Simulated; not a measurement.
## Single-point calculation of CuI

CuI (R-3m, 4 atoms in the cell), computed with DFT PBE, scalar-relativistic, plane waves, PAW, spin-polarised.

The structure derives from an entry of the Crystallography Open Database. Figures and captions count atoms from 1; the log counts them from 0 in places.

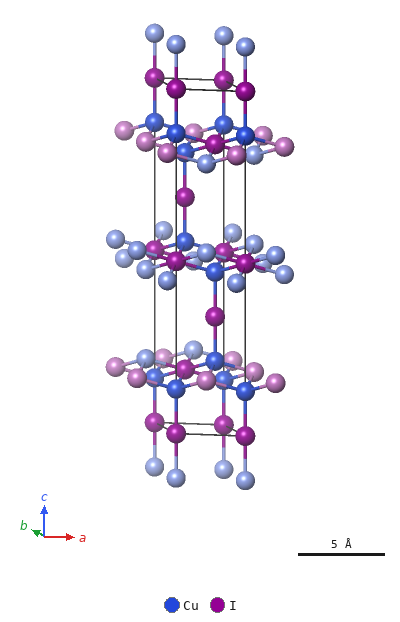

Figure 1. The structure (ball-and-stick view of the cell 3 times as large as that of the calculation, set on its symmetry axes, seen slightly off an axis; neighbours outside the cell are drawn fainter).

## The input
```yaml
crystal:
  lattice:
    - [-2.0775, 3.5983355527, 0.0]
    - [-4.155, 0.0, 0.0]
    - [-2.0775, 1.1994451842, 6.8266666667]
  atoms:
    - { symbol: Cu, position: [0.8707, 0.8707, 0.3879] }
    - { symbol: Cu, position: [0.1293, 0.1293, 0.6121] }
    - { symbol: I, position: [0.0, 0.0, 0.0] }
    - { symbol: I, position: [0.5, 0.5, 0.5] }
magnetization:
  spin_polarized: true
basis:
  ecutwfc: 420
  fft_grid_basis: typed
kpoints:
  mp_grid: { grid: [9, 9, 8] }
hamiltonian:
  xc: pbe
scf:
  occupations: { method: gaussian, width: 0.05 }
  n_extra_bands: 8
output:
  forces: true
  stress: false
  eigenvalues: true
  bader: false
  write_density: false
  volumetric_format: npy
  populations: true
  band_densities:
    - { e_range: [-0.25, 0.25] }
    - { e_range: [-1.2, 0.0] }
    - { e_range: [0.0, 1.2] }
    - { e_range: [-4.49, -2.98] }
    - { e_range: [-2.98, -1.49] }
    - { e_range: [-8.31, -4.97] }
    - { e_range: [-12.22, -11.73] }
  dos:
    e_range: [-30, 8]
    de: 0.02
    method: { smearing: { sigma: 0.03, scheme: gaussian } }
    projected: { site_lists: { Cu: [Cu], I: [I] } }
checkpoint:
  read: start.run
  write: ck
  compress: false
  write_wavefunctions: false
  write_every: 100000
```

Hardware: 2 threads of Arm Neoverse V2, 24 GiB of memory available, shared host.

Launch command:
```bash
dft run input.yaml --threads 2 --pin off --max-ram 4096MiB --backend cpu --events-out ev --progress --plain --runs-dir out
```

## Output
```
Warning: crystal.symmetry: narrowed to the stabiliser of the k-point mesh — unitary ops 12 → 4; excluded 8 operations that carry a point of the 9×9×8 mesh (shift [0, 0, 0]) off the mesh (the run samples exactly the mesh kpoints.mp_grid names, as under crystal.symmetry.detect: false, and its converged state has the mesh's symmetry, not the crystal's; ε∞, the Born charges and the force constants of a linear response (`dielectric:` by the response, `phonons.method: dfpt`) are averaged over those of the crystal's operations that the state keeps within a tolerance, where `mesh_tensors`, `unaveraged_element` or `gamma_mean_max_change_ev_ang2` stands beside them; a row that `dielectric.field_direction` solves alone is averaged likewise, with nothing beside; a Γ-centred mesh of equal divisions is mapped onto itself by every operation and keeps the whole group, as does a half-shifted one under kpoints.further_shifts: images)
Warning: checkpoint.read: spin seed differs: saved fd2eb2c3a313…, current 0b702c8edefd…; the loaded state replaces the seed-built initial guess (but the starting_ns of a DFT+U solve that opens without the state's occupation matrices), so the run may converge into the producing seed's basin, or, where the symmetry group that follows from this deck's starting moments and starting_ns does not hold the saved magnetisation, lose that magnetisation at its first build. Where atoms have moved since the state was saved, this difference can also decide whether moments are moved with them. A self-consistent run of this deck without the state starts from its starting moments and, under a DFT+U term, its starting_ns
scf.n_extra_bands = 8 over 36 filled bands (N_el = 72.0): the run solves 44 bands
Engine: dft, aarch64-unknown-linux-gnu
Pseudopotentials: kind: paw
Pseudopotential: Cu, paw, valence charge 19, recommended cutoff 420 eV (normal), Cu.paw
Pseudopotential: I, paw, valence charge 17, recommended cutoff 420 eV (normal), I.paw
Functional definition: PBE
  parameter kappa = 0.804
  parameter beta = 0.06672455060314922
  exchange = pbe_x(kappa = kappa, mu = beta*pi^2/3)
  correlation = pbe_c(beta = beta)
Crystal: 4 atoms, lattice volume = 102.066 Å³
Basis set: ecut = 420 eV, 1949 PW (Γ), exchange–correlation on 60×60×100 points (8 copies of the dense FFT grid, shifted against one another)
Bands: 44, of which v1, the nominal top of the filled ones, is band 36 counted from 1 (35 counted from 0)
Symmetry: 4 space group operations
k-points: 185 of 648
Non-local potential: Cu, projectors of the file, l = 0: 3, l = 1: 2, l = 2: 3, l = 3: 1
Non-local potential: I, projectors of the file, l = 0: 2, l = 1: 2, l = 2: 2, l = 3: 2
PAW form: soft (Blöchl's): semilocal exchange-correlation on the pseudo side does not see the compensation charge
PAW one-centre angular grid: Cu, 590 points (default); XC on 64 Gauss nodes
PAW one-centre angular grid: I, 590 points (default); XC on 64 Gauss nodes
Initial density: read from a saved state, or passed on in memory by an earlier SCF of this step, an earlier step, the calling program or the single point that the run made first
Stability of the state it starts from, as read at its close in the collinear treatment: not read negative (Ritz values of 1 − χ₀K, real part plus size of imaginary part, from 0.69 to 0.75, by its mixing steps under the symmetry group of the SCF that read it); its run was given moments
Initial wavefunctions: pseudopotential atomic-orbital guess
Functional: x = pbe(κ = 0.804, μ = 0.2195149727645171), c = pbe(β = 0.06672455060314922)
iter 1 solved again at ethr=1.25e-6 eV; its pass at ethr=3.10e-3 eV (dr2=8.96e-4 eV) is discarded
SCF iter   1: F=—  HF=-28275.217012 eV  |F-HF|=—  |Δ(HF+E_count)|=         —  Δρ=8.88e-7 (↑8.25e-7 ↓8.88e-7)  dr2=2.18e-9  dr2_m=4.79e-12  M=0.000 μB ∫|m|=0.000 μB  β_m=0.30  ethr=1.25e-6  ⟨swp⟩=3.0  Hψ=112171  notcnv=0
eigensolver tolerance schedule: the retry pair's looser diagonalisation over-reported the residual by 411422.35 of it (diagonalisation noise at an unbounded share of the residual, at the tolerance the schedule requests for it); recorded, not acted on — ethr = c·dr2/N_el stays at c = 1.0e-1
preconditioner: auto → Resta (q_TF=auto, 2.574 Å⁻¹)  ε∞=6.1  [insulator: Δε(μ)=0.053 eV  Ē_g=9.810 eV  σ=0.050 eV  W_gap=0.54  n_scr=28 (ndim 8)  ℏωp=22.1 eV  f_vac=0.164  D(μ)=0.39/eV (n_scr^D=0)  ε∞_Penn≈6.1]
spin=Collinear: Resta preconditioning applied to the charge; magnetization (m = ρ↑ − ρ↓) channel mixes plain (no charge-response kernel on spin).
SCF iter   2: F=—  HF=-28275.217012 eV  |F-HF|=—  |Δ(HF+E_count)|=   1.16e-7  Δρ=7.06e-7 (↑7.06e-7 ↓6.32e-7)  dr2=9.91e-10  dr2_m=3.23e-12  M=0.000 μB ∫|m|=0.000 μB  β_m=0.24  ethr=3.03e-12  ⟨swp⟩=9.5  Hψ=83293  notcnv=0
SCF iter   3: F=-28275.217012 eV  HF=-28275.217012 eV  |F-HF|=2.04e-10  |Δ(HF+E_count)|=  2.18e-10  Δρ=3.12e-7 (↑3.12e-7 ↓2.46e-7)  dr2=1.73e-10  dr2_m=2.83e-12  M=0.000 μB ∫|m|=0.000 μB  ethr=1.38e-12  ⟨swp⟩=1.0  Hψ=37609  notcnv=0
SCF 1 converged in 3 iterations: F = -28275.217012 eV  dr2 = 1.73e-10
  greatest PAW one-centre occupation: 1.000 electrons in one spin orbital (limit 2), on the Cu atom at site 1 (counted from 0), in its partial waves of l = 0
SCF converged after 3 iterations
Magnetization: 0.0000 μB (36.0000 up, 36.0000 down)
Absolute magnetization: 0.0000 μB (∫|ρ↑−ρ↓|, with the PAW one-centre terms)
Spin contamination: 0.0000 ħ² per cell (⟨S²⟩ above its minimum at these occupations)
Per-site moments (μB) at R_I (Å): [(1.7174212680170214e-7, 1.0386740295684969), (1.7174212675801297e-7, 1.038674029568497), (2.934561108870445e-7, 1.0923264000053337), (2.3611602511145175e-7, 1.0386740295684969)]
Free energy (F): -28275.217012 eV
Harris-Foulkes:  -28275.217012 eV  (|F-HF|=2.04e-10)
Internal energy: -28275.216526 eV  (E = F + TS)
E sigma→0 (E₀):  -28275.216769 eV
Entropy (-TS):   -0.000486 eV (-0.122 meV/atom)
Fermi energy:    9.259544 eV
--- Per-component energies (eV) ---
  E_band       = -1706.406561
  E_kinetic    = 982.583635
  E_local      = -16637.318340  (includes V_loc(G=0)·N_el)
  E_nonlocal   = 622.961353
  E_hartree    = 7793.796747
  E_xc         = -433.057952
  E_vxc        = -485.658017  (∫ρ·V_xc dr)
  E_paw        = -12980.172074  (= ΣΔE_a)
  E_vpaw       = -1776.570955  (= ΣTr[D̂ρ^β])
  E_aug_tail   = 0.000565  (compensation charges beyond the density's cutoff)
  E_ewald      = -7624.010459
  E_smearing   = -0.000486  (= −TS)
  E_closure    = 0.000000  (closes the sum)
  Σ components = -28275.217012   (vs F -28275.217012, Δ=0.00e0)
--- Forces (eV/Å), atoms counted from 1 ---
  atom   1  Cu     0.00000571    -0.00000330    -1.04376416
  atom   2  Cu    -0.00000571     0.00000330     1.04376416
  atom   3  I     -0.00000000     0.00000000     0.00000000
  atom   4  I      0.00000000    -0.00000000     0.00000000
  max |Σ_I F_I| component: 2.22e-16 eV/Å
--- Band table (eV; the first three rows and the last of 370) ---
  k-point 0 ↑: bands = ["-103.6244", "-103.6229", "-61.0924", "-61.0924", "-61.0849", "-61.0849", "-60.9222", "-60.9164", "-38.0193", "-38.0193", "-37.8745", "-37.8745", "-37.8310", "-35.0326", "-34.9697", "-34.9697", "-34.8074", "-34.8074", "-6.5741", "-2.8597", "2.9875", "2.9875", "2.9966", "5.0333", "5.4333", "5.4333", "6.2132", "6.2132", "6.3744", "6.3744", "6.5173", "8.2620", "8.2620", "8.7055", "8.8078", "9.2831", "9.2831", "11.9384", "11.9384", "13.0554", "15.1350", "15.2304", "16.6272", "17.0170"]
  k-point 1 ↑: bands = ["-103.6244", "-103.6229", "-61.0924", "-61.0924", "-61.0849", "-61.0849", "-60.9222", "-60.9164", "-38.0193", "-38.0193", "-37.8745", "-37.8745", "-37.8310", "-35.0326", "-34.9697", "-34.9697", "-34.8074", "-34.8074", "-6.5723", "-2.8703", "2.9875", "2.9875", "3.0531", "5.0058", "5.4312", "5.4312", "6.2087", "6.2087", "6.3872", "6.3873", "6.5425", "8.2743", "8.2743", "8.3422", "9.0784", "9.2306", "9.2306", "12.0053", "12.0053", "13.1774", "14.8165", "15.4256", "16.8086", "17.0815"]
  k-point 2 ↑: bands = ["-103.6244", "-103.6230", "-61.0924", "-61.0924", "-61.0849", "-61.0849", "-60.9222", "-60.9164", "-38.0193", "-38.0193", "-37.8745", "-37.8745", "-37.8310", "-35.0326", "-34.9697", "-34.9697", "-34.8074", "-34.8074", "-6.5677", "-2.8958", "2.9873", "2.9873", "3.2000", "4.9296", "5.4261", "5.4261", "6.2001", "6.2001", "6.4162", "6.4162", "6.6195", "7.9014", "8.3091", "8.3091", "9.1040", "9.1040", "9.2837", "12.1644", "12.1644", "13.4634", "14.5369", "15.5501", "16.9177", "17.2721"]
  k-point 184 ↓: bands = ["-103.6239", "-103.6235", "-61.0932", "-61.0905", "-61.0871", "-61.0842", "-60.9201", "-60.9184", "-38.0197", "-38.0187", "-37.8748", "-37.8745", "-37.8304", "-35.0322", "-34.9699", "-34.9697", "-34.8073", "-34.8067", "-5.9141", "-2.5522", "1.1508", "2.7729", "4.2563", "5.0067", "5.5206", "5.6225", "5.7576", "5.8333", "6.0355", "6.2750", "6.3724", "6.5337", "6.8686", "7.2150", "7.2293", "8.3764", "10.9672", "13.1978", "13.6127", "14.7534", "15.9040", "16.3210", "16.6448", "16.8322"]
--- Löwdin populations: 4 sites ---
  site symbol       q [e]    m [muB]
     0     Cu     18.5087    -0.0000
     1     Cu     18.5087    -0.0000
     2      I     17.4732     0.0000
     3      I     17.0962     0.0000
  spilling = 0.005739 (of n_electrons = 72.000000)
--- Band densities, each state counted as filled ---
  window                                       electrons  max residual (eV)  cut levels
  e_range: [-0.25, 0.25]             0.112654 + 0.112654             1.9e-5           0
  e_range: [-1.2, 0]                 1.410494 + 1.410494             3.2e-6           0
  e_range: [0, 1.2]                  0.375000 + 0.375000             2.2e-4           0
  e_range: [-4.49, -2.98]            6.382716 + 6.382716             2.8e-6           0
  e_range: [-2.98, -1.49]            4.773148 + 4.773148             3.1e-6           0
  e_range: [-8.31, -4.97]            3.000000 + 3.000000             1.9e-6           0
  e_range: [-12.22, -11.73]          1.000000 + 1.000000             8.7e-7           0
```

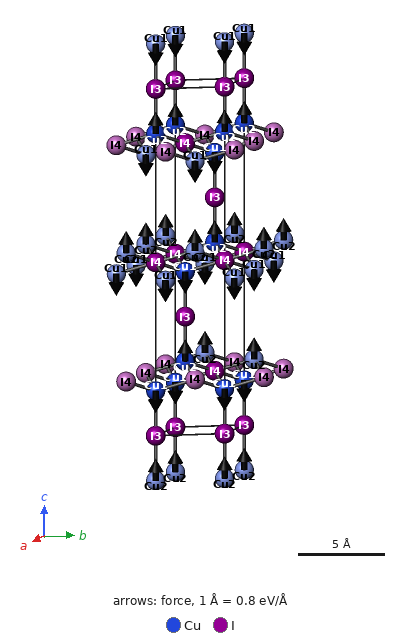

Figure 2. Forces on the atoms as black arrows (ball-and-stick view of the cell 3 times as large as that of the calculation, set on its symmetry axes, seen slightly off an axis; neighbours outside the cell are drawn fainter; atoms are numbered from 1 in the order of the input). The largest act on Cu1, Cu2 (1.04 eV/Å). The geometry is not a stationary point of this energy.

## Key numbers

| quantity | value |
| --- | --- |
| outcome | converged |
| space group (tolerance 0.01 Å) | R-3m (166) |
| electrons treated | 72 |
| free energy | −28275.2170 eV |
| Fermi energy | 9.260 eV |
| gap on the k-point mesh | none (metallic) |
| net moment of the cell | 0.00 μB |
| integrated absolute moment | 0.00 μB |
| largest force (length of the vector) | 1.044 eV/Å |
| wall time | 1.9 min (CPU time 3.7 min) |
| peak memory | 1.7 GiB |

The program warns: the k-point mesh lowers the symmetry that the run can use.
